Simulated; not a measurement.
Ga4N4O: geometry relaxation (part 1 of 4)

The run: geometry relaxation of Ga4N4O (slab, 9 atoms in the cell). Method and program: DFT PBEsol, scalar-relativistic, plane waves, PAW, spin-polarised.

The structure derives from an entry of the Crystallography Open Database. The input holds or restrains some coordinates. Forces given for the steps count only the free coordinates. Figures and captions count atoms from 1; the log counts them from 0 in places.

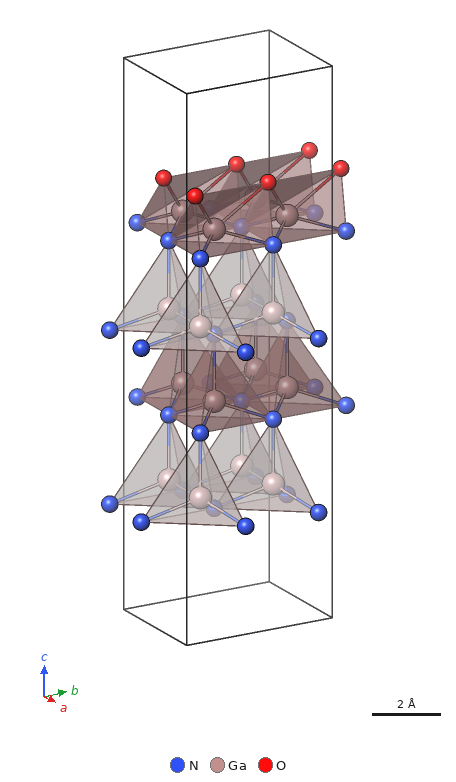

*The input geometry (polyhedral view of the 2 × 2 repeat of the cell, with the vacuum cut short, seen slightly off an axis; polyhedra are completed across the faces of the cell). An atom can appear more than once, as a periodic image.*

Input file
```yaml
crystal:
  lattice:
    - [3.1825784872, 0.0, 0.0]
    - [-1.5912892436, 2.7561938194, 0.0]
    - [0.0, 0.0, 23.923664853]
  atoms:
    - { symbol: "N", position: [0.3333333333, 0.6666666667, 0.1671984633] }
    - { symbol: Ga, position: [0.6666666667, 0.3333333333, 0.1939427129] }
    - { symbol: "N", position: [0.6666666667, 0.3333333333, 0.2755728723] }
    - { symbol: Ga, position: [0.3333333333, 0.6666666667, 0.3023171219] }
    - { symbol: "N", position: [0.3333333333, 0.6666666667, 0.3867061031] }
    - { symbol: Ga, position: [0.6666666667, 0.3333333333, 0.4098432338] }
    - { symbol: "N", position: [0.6666666667, 0.3333333333, 0.4955714987] }
    - { symbol: Ga, position: [0.3333333333, 0.6666666667, 0.519304418] }
    - { symbol: O, position: [0.5, 1.3333333333, 0.5707745232], spin: 2.0 }
basis:
  ecutwfc: 420
kpoints:
  mp_grid: { grid: [9, 9, 1] }
hamiltonian:
  xc: pbesol
scf:
  occupations: { method: gaussian, width: 0.05 }
output:
  forces: true
  eigenvalues: true
  populations: true
magnetization:
  spin_polarized: true
relax:
  adjacent_minimum: "off"
  f_tol: 0.025
  max_steps: 16
  constraints: [{ sites: [0, 1, 2, 3, 4, 5, 6, 7] }, { sites: [8], fix: xy }]
efield:
  axis: 3
  dipole_correction: true
  ramp_width: 0.04
```

Machine: 2 threads of Intel Xeon (Granite Rapids), 32 GiB of memory available, shared host.

Launched with:
```bash
dft run input.yaml --threads 2 --pin off --max-ram 6144MiB --backend cpu --events-out ev --progress --plain --runs-dir out
```

Output
```
Engine: dft, x86_64-unknown-linux-gnu
Pseudopotentials: kind: paw
Pseudopotential: N, paw, valence charge 5, recommended cutoff 420 eV (normal), N.paw
Pseudopotential: Ga, paw, valence charge 13, recommended cutoff 420 eV (normal), Ga.paw
Pseudopotential: O, paw, valence charge 6, recommended cutoff 420 eV (normal), O.paw
Functional definition: PBEsol
  exchange = pbesol_x
  correlation = pbesol_c
Crystal: 9 atoms, lattice volume = 209.854 Å³
Basis set: ecut = 420 eV, 4111 PW (Γ), exchange–correlation on 48×48×320 points (8 copies of the dense FFT grid, shifted against one another)
Bands: 49, of which v1, the nominal top of the filled ones, is band 39 counted from 1 (38 counted from 0)
Symmetry: 1 space group operations
k-points: 41 of 81 (time reversal used)
Non-local potential: N, projectors of the file, l = 0: 2, l = 1: 2, l = 2: 1
Non-local potential: Ga, projectors of the file, l = 0: 2, l = 1: 2, l = 2: 3, l = 3: 1
Non-local potential: O, projectors of the file, l = 0: 2, l = 1: 2, l = 2: 1
PAW form: soft (Blöchl's): semilocal exchange-correlation on the pseudo side does not see the compensation charge
PAW frozen core: N, regenerated for the run's functional, and the local potential with it (the file was generated under x = pbe(κ = 0.804, μ = 0.2195149727645171), c = pbe(β = 0.06672455060314922))
PAW frozen core: Ga, regenerated for the run's functional, and the local potential with it (the file was generated under x = pbe(κ = 0.804, μ = 0.2195149727645171), c = pbe(β = 0.06672455060314922))
PAW frozen core: O, regenerated for the run's functional, and the local potential with it (the file was generated under x = pbe(κ = 0.804, μ = 0.2195149727645171), c = pbe(β = 0.06672455060314922))
PAW one-centre angular grid: N, 110 points (default); XC on 64 Gauss nodes
PAW one-centre angular grid: Ga, 590 points (default); XC on 64 Gauss nodes
PAW one-centre angular grid: O, 110 points (default); XC on 64 Gauss nodes
Initial density: superposition of atomic densities (neutral atoms: chi_scale 0, normalization atom)
Starting moments: Σ|m| = 2 μB on 1 of 9 sites
Initial wavefunctions: pseudopotential atomic-orbital guess
Functional: x = pbesol(κ = 0.804, μ = 0.12345679012345678), c = pbesol(β = 0.046)
```

Cost: the PBEsol relaxation behind this (9 atoms in its input) took 1.8 min of wall time on 2 threads of Intel Xeon 6975P-C (Granite Rapids). The machine was shared, so the time is rough. The program was a development build.
